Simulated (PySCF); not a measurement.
# C3H9BS: a look at the electrons

Aim: take C3H9BS and localise its valence orbitals, measure its response to a uniform field and pull one bond apart with RHF, UHF and CASSCF.

Program: PySCF 2.14.0. Level of theory: levels as typed in each script, gas phase, geometry from GFN2-xTB. These are calculated values, not measurements.

## 1. The system as given

SMILES `BSCCC`, 14 atoms, charge 0, spin multiplicity 1.

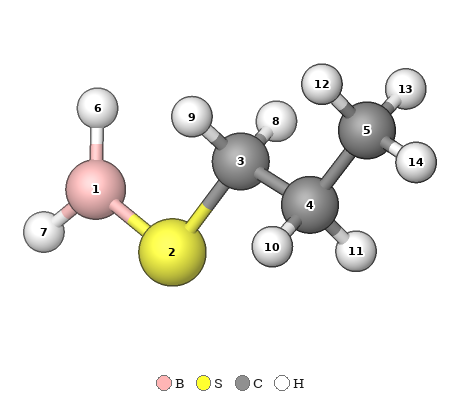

The structure; boron pink, sulfur yellow, carbon grey, hydrogen white; atoms are numbered from 1 in the order of the file.

Coordinates:

```csv
atom,x (Å),y (Å),z (Å)
B1,-2.5494,0.6879,0.0139
S2,-1.3066,-0.5347,-0.0056
C3,0.2593,0.4400,-0.0177
C4,1.4647,-0.4851,0.0133
C5,2.7664,0.3079,0.0026
H6,-2.2592,1.8194,0.0176
H7,-3.6558,0.3192,0.0226
H8,0.2589,1.0477,-0.9223
H9,0.2463,1.0916,0.8555
H10,1.4154,-1.1058,0.9095
H11,1.4270,-1.1493,-0.8517
H12,2.8232,0.9634,0.8689
H13,2.8356,0.9189,-0.8948
H14,3.6187,-0.3661,0.0255
```

## 2. Localised orbitals (BP86/aug-cc-pvdz)

input.py reads:

```python
import numpy as np
from pyscf import gto, scf, dft, lo
from pyscf.data.elements import chemcore

def solve(mol, dm0=None, hcore=None):
    mf = (dft.UKS if mol.spin else dft.RKS)(mol, xc='bp86')
    mf.grids.level = 3
    mf = mf.density_fit(auxbasis='def2-universal-jkfit')
    mf.conv_tol, mf.max_cycle = 1e-8, 80
    if hcore is not None:
        mf.get_hcore = lambda *args: hcore
    mf.kernel(dm0)
    if not mf.converged:
        mf = mf.newton().run(mf.mo_coeff, mf.mo_occ, max_cycle=30)
    assert mf.converged, 'SCF not converged'
    return mf

mol = gto.M(atom='''
B     -2.54944     0.68792     0.01387
S     -1.30661    -0.53472    -0.00555
C      0.25931     0.44002    -0.01771
C      1.46471    -0.48507     0.01330
C      2.76644     0.30788     0.00255
H     -2.25916     1.81936     0.01764
H     -3.65577     0.31918     0.02264
H      0.25886     1.04767    -0.92234
H      0.24631     1.09159     0.85546
H      1.41538    -1.10577     0.90955
H      1.42705    -1.14934    -0.85174
H      2.82322     0.96344     0.86885
H      2.83565     0.91888    -0.89481
H      3.61874    -0.36615     0.02549
''', basis='aug-cc-pvdz', charge=0, spin=0, verbose=4)
mf = solve(mol)
occ_all = mf.mo_coeff[:, mf.mo_occ > 0]
occ = occ_all[:, chemcore(mol):]
loc = lo.ibo.ibo(mol, occ, iaos=lo.iao.iao(mol, occ_all))
fock, s = mf.get_fock(), mf.get_ovlp()
ortho = lo.orth_ao(mol, 'meta_lowdin')
ortho = lo.vec_lowdin(lo.iao.iao(mol, occ_all), s)
labels = lo.iao.reference_mol(mol).ao_labels(fmt=None)
vir = lo.vvo.livvo(mol, occ_all, mf.mo_coeff[:, mf.mo_occ == 0])
both = np.hstack([loc, vir])
p = (ortho.T @ s @ both) ** 2
pop = np.array([p[[l[0] == a for l in labels]].sum(0) for a in range(mol.natm)])
spd = np.array([[p[[l[0] == a and l[2][-1] == k for l in labels]].sum(0) for k in 'spd'] for a in range(mol.natm)])
eps = np.einsum('pi,pq,qi->i', both, fock, both)
for i in np.argsort(eps):
    top = np.argsort(-pop[:, i])[:3]
    print('%3d %s %9.4f Eh ' % (i + 1, 'occ' if i < loc.shape[1] else 'vir', eps[i]), '  '.join('%s%d %.3f' % (mol.atom_symbol(a), a + 1, pop[a, i]) for a in top))
np.savez('result.npz', c=both, nocc=loc.shape[1], pop=pop, spd=spd, eps=eps, e=mf.e_tot)
```

Command:

```
$ OMP_NUM_THREADS=1 python input.py
```

Output:

```text
[ENV] PYSCF_TMPDIR <dir>
[ENV] PYSCF_MAX_MEMORY 1375
[INPUT] verbose = 4
[INPUT] num. atoms = 14
[INPUT] num. electrons = 48
[INPUT] charge = 0
[INPUT] spin (= nelec alpha-beta = 2S) = 0
[INPUT] symmetry False subgroup None
[INPUT] Mole.unit = angstrom
[INPUT] Symbol           X                Y                Z      unit          X                Y                Z       unit  Magmom
[INPUT]  1 B     -2.549440000000   0.687920000000   0.013870000000 AA   -4.817743371011   1.299980395611   0.026210501348 Bohr   0.0
[INPUT]  2 S     -1.306610000000  -0.534720000000  -0.005550000000 AA   -2.469135051618  -1.010474353327  -0.010487979991 Bohr   0.0
[INPUT]  3 C      0.259310000000   0.440020000000  -0.017710000000 AA    0.490024881361   0.831517289331  -0.033467049666 Bohr   0.0
[INPUT]  4 C      1.464710000000  -0.485070000000   0.013300000000 AA    2.767900751912  -0.916649451243   0.025133357457 Bohr   0.0
[INPUT]  5 C      2.766440000000   0.307880000000   0.002550000000 AA    5.227813940042   0.581808879231   0.004818801618 Bohr   0.0
[INPUT]  6 H     -2.259160000000   1.819360000000   0.017640000000 AA   -4.269193671572   3.438092121989   0.033334768837 Bohr   0.0
[INPUT]  7 H     -3.655770000000   0.319180000000   0.022640000000 AA   -6.908404074401   0.603162784439   0.042783399460 Bohr   0.0
[INPUT]  8 H      0.258860000000   1.047670000000  -0.922340000000 AA    0.489174504605   1.979809368923  -1.742969993731 Bohr   0.0
[INPUT]  9 H      0.246310000000   1.091590000000   0.855460000000 AA    0.465458441742   2.062806140314   1.616585110520 Bohr   0.0
[INPUT] 10 H      1.415380000000  -1.105770000000   0.909550000000 AA    2.674680562187  -2.089602456760   1.718800396598 Bohr   0.0
[INPUT] 11 H      1.427050000000  -1.149340000000  -0.851740000000 AA    2.696733666061  -2.171937824008  -1.609555329337 Bohr   0.0
[INPUT] 12 H      2.823220000000   0.963440000000   0.868850000000 AA    5.335112589395   1.820637737451   1.641888543328 Bohr   0.0
[INPUT] 13 H      2.835650000000   0.918880000000  -0.894810000000 AA    5.358601885123   1.736431541340  -1.690945833522 Bohr   0.0
[INPUT] 14 H      3.618740000000  -0.366150000000   0.025490000000 AA    6.838427516009  -0.691923220509   0.048169118915 Bohr   0.0

nuclear repulsion = 211.177635638918
number of shells = 85
number of NR pGTOs = 289
number of NR cGTOs = 200
basis = aug-cc-pvdz
ecp = {}

******** <class 'pyscf.df.df_jk.DFRKS'> ********
method = DFRKS
initial guess = minao
damping factor = 0
level_shift factor = 0
DIIS = <class 'pyscf.scf.diis.CDIIS'>
diis_start_cycle = 1
diis_space = 8
diis_damp = 0
SCF conv_tol = 1e-08
SCF conv_tol_grad = None
SCF max_cycles = 80
direct_scf = False
XC library pyscf.dft.libxc version 7.0.0
    S. Lehtola, C. Steigemann, M. J.T. Oliveira, and M. A.L. Marques.,  SoftwareX 7, 1–5 (2018)
XC functionals = bp86
    A. D. Becke.,  Phys. Rev. A 38, 3098 (1988)
    J. P. Perdew.,  Phys. Rev. B 33, 8822 (1986)
radial grids:
    Treutler-Ahlrichs [JCP 102, 346 (1995); DOI:10.1063/1.469408] (M4) radial grids

becke partition: Becke, JCP 88, 2547 (1988); DOI:10.1063/1.454033
pruning grids: <function nwchem_prune at 0x7de529067600>
grids dens level: 3
symmetrized grids: False
atomic radii adjust function: <function treutler_atomic_radii_adjust at 0x7de529067ba0>
small_rho_cutoff = 0
Set gradient conv threshold to 0.0001
Initial guess from minao.
tot grids = 163552
init E= -542.943281399467
  HOMO = -0.304281599604221  LUMO = -0.134519836238438  gap/eV = 4.61945
cycle= 1 E= -542.76794543882  delta_E= 0.175  |g|= 0.465  |ddm|= 7.06
  HOMO = -0.216550166204707  LUMO = -0.0332572692488777  gap/eV = 4.98765
cycle= 2 E= -542.700782990061  delta_E= 0.0672  |g|= 0.678  |ddm|= 1.99
  HOMO = -0.235324158519504  LUMO = -0.0667354781990768  gap/eV = 4.58753
cycle= 3 E= -542.831720047806  delta_E= -0.131  |g|= 0.0907  |ddm|= 1.03
  HOMO = -0.250077735975984  LUMO = -0.0757655032269824  gap/eV = 4.74328
cycle= 4 E= -542.834082863751  delta_E= -0.00236  |g|= 0.031  |ddm|= 0.192
  HOMO = -0.247227040793787  LUMO = -0.0758224133572485  gap/eV = 4.66416
cycle= 5 E= -542.83435800515  delta_E= -0.000275  |g|= 0.0106  |ddm|= 0.0589
  HOMO = -0.24703338753177  LUMO = -0.0748523802806553  gap/eV = 4.68528
cycle= 6 E= -542.834389987211  delta_E= -3.2e-05  |g|= 0.00324  |ddm|= 0.0202
  HOMO = -0.24721414415522  LUMO = -0.0751465273768348  gap/eV = 4.68220
cycle= 7 E= -542.834393253088  delta_E= -3.27e-06  |g|= 0.00119  |ddm|= 0.00691
  HOMO = -0.247278559968648  LUMO = -0.075134189641306  gap/eV = 4.68429
cycle= 8 E= -542.834393658892  delta_E= -4.06e-07  |g|= 0.000265  |ddm|= 0.00215
  HOMO = -0.247255668948907  LUMO = -0.0751372721281531  gap/eV = 4.68358
cycle= 9 E= -542.834393660862  delta_E= -1.97e-09  |g|= 6.72e-05  |ddm|= 0.000465
  HOMO = -0.247267398664367  LUMO = -0.0751435830384772  gap/eV = 4.68373
Extra cycle  E= -542.834393659574  delta_E= 1.29e-09  |g|= 9.49e-05  |ddm|= 0.000274
converged SCF energy = -542.834393659574
 Iterative localization: IB/P4/2x2, 8 iter; Final gradient 1.16e-09
 Iterative localization: IB/P4/2x2, 7 iter; Final gradient 9.52e-09
 14 occ   -0.5070 Eh  S2 0.607  B1 0.390  C3 0.001
  8 occ   -0.4911 Eh  C3 0.511  C4 0.483  H14 0.002
 11 occ   -0.4758 Eh  C4 0.497  C5 0.496  C3 0.003
 13 occ   -0.4581 Eh  S2 0.512  C3 0.478  B1 0.003
  6 occ   -0.4547 Eh  C3 0.578  H9 0.416  H11 0.002
  3 occ   -0.4546 Eh  C3 0.578  H8 0.416  H10 0.002
  4 occ   -0.4332 Eh  C4 0.568  H11 0.422  H9 0.003
 12 occ   -0.4331 Eh  C4 0.568  H10 0.422  H8 0.003
  1 occ   -0.4327 Eh  C5 0.571  H12 0.424  H11 0.002
  9 occ   -0.4327 Eh  C5 0.571  H13 0.424  H10 0.002
  7 occ   -0.4321 Eh  C5 0.575  H14 0.419  C4 0.003
  2 occ   -0.4129 Eh  S2 0.990  H6 0.003  B1 0.002
  5 occ   -0.3644 Eh  B1 0.513  H6 0.484  C3 0.001
 10 occ   -0.3609 Eh  B1 0.517  H7 0.477  C3 0.003
 15 occ   -0.2599 Eh  S2 0.802  B1 0.193  C3 0.002
 24 vir   -0.0565 Eh  B1 0.805  S2 0.192  H8 0.001
 22 vir    0.0852 Eh  C3 0.508  S2 0.477  C5 0.004
 21 vir    0.2074 Eh  B1 0.603  S2 0.394  C4 0.001
 28 vir    0.2790 Eh  H8 0.573  C3 0.417  S2 0.004
 19 vir    0.2796 Eh  H9 0.573  C3 0.417  S2 0.004
 16 vir    0.2916 Eh  H12 0.569  C5 0.426  C4 0.003
 29 vir    0.2916 Eh  H13 0.569  C5 0.426  C4 0.003
 20 vir    0.2923 Eh  H14 0.574  C5 0.421  C3 0.002
 26 vir    0.2924 Eh  H11 0.567  C4 0.424  C5 0.003
 18 vir    0.2924 Eh  H10 0.567  C4 0.424  C5 0.003
 23 vir    0.3003 Eh  C4 0.510  C3 0.483  C5 0.004
 27 vir    0.3004 Eh  C5 0.499  C4 0.497  S2 0.003
 17 vir    0.3528 Eh  H6 0.508  B1 0.485  S2 0.006
 25 vir    0.3596 Eh  H7 0.514  B1 0.480  S2 0.003
```

Wall time 21 s (1 thread of Intel Xeon 6975P-C (Granite Rapids), shared host); peak memory 0.68 GiB.

## 3. Post-processing

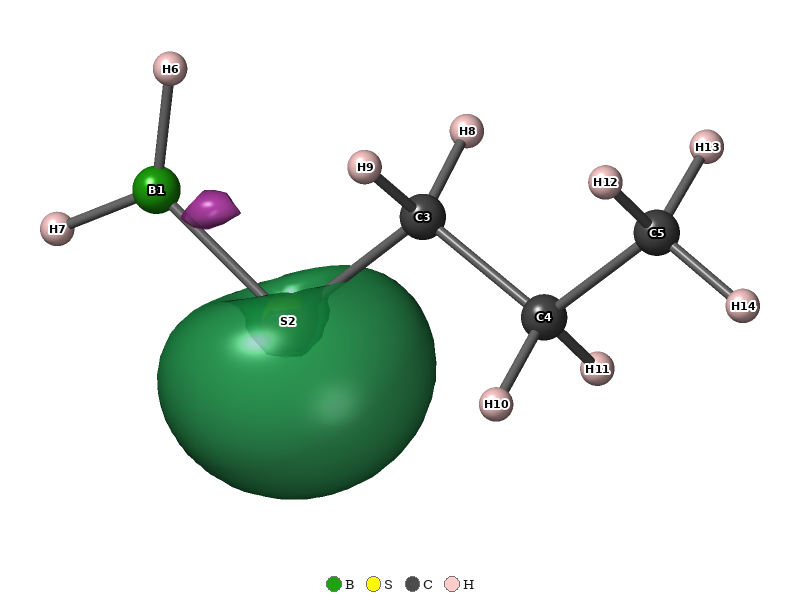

Intrinsic bond orbitals (IBO), occupied; each surface holds about 85 % of the orbital's density. Energies are diagonal elements of the Fock matrix.

> What does this orbital represent?

Lone pair on S2 (sp0.8-type) (S2 99 %; −11.2 eV).

Intrinsic bond orbitals (IBO), occupied:

- σ bond S2–B1 (S2 61 %, B1 39 %; −13.8 eV)
- σ bond C3–C4 (C3 51 %, C4 48 %; −13.4 eV)
- σ bond C4–C5 (C4 50 %, C5 50 %; −12.9 eV)
- σ bond S2–C3 (S2 51 %, C3 48 %; −12.5 eV)
- σ bond C3–H9 (C3 58 %, H9 42 %; −12.4 eV)
- σ bond C3–H8 (C3 58 %, H8 42 %; −12.4 eV)
- σ bond C4–H11 (C4 57 %, H11 42 %; −11.8 eV)
- σ bond C4–H10 (C4 57 %, H10 42 %; −11.8 eV)
- σ bond C5–H12 (C5 57 %, H12 42 %; −11.8 eV)
- σ bond C5–H13 (C5 57 %, H13 42 %; −11.8 eV)
- σ bond C5–H14 (C5 57 %, H14 42 %; −11.8 eV)
- lone pair on S2 (sp0.8-type) (S2 99 %; −11.2 eV)
- σ bond B1–H6 (B1 51 %, H6 48 %; −9.9 eV)
- σ bond B1–H7 (B1 52 %, H7 48 %; −9.8 eV)
- lone pair on S2, partly donated to B1 (S2 80 %, B1 19 %; −7.1 eV)

(Part 1 of 3 ends here.)
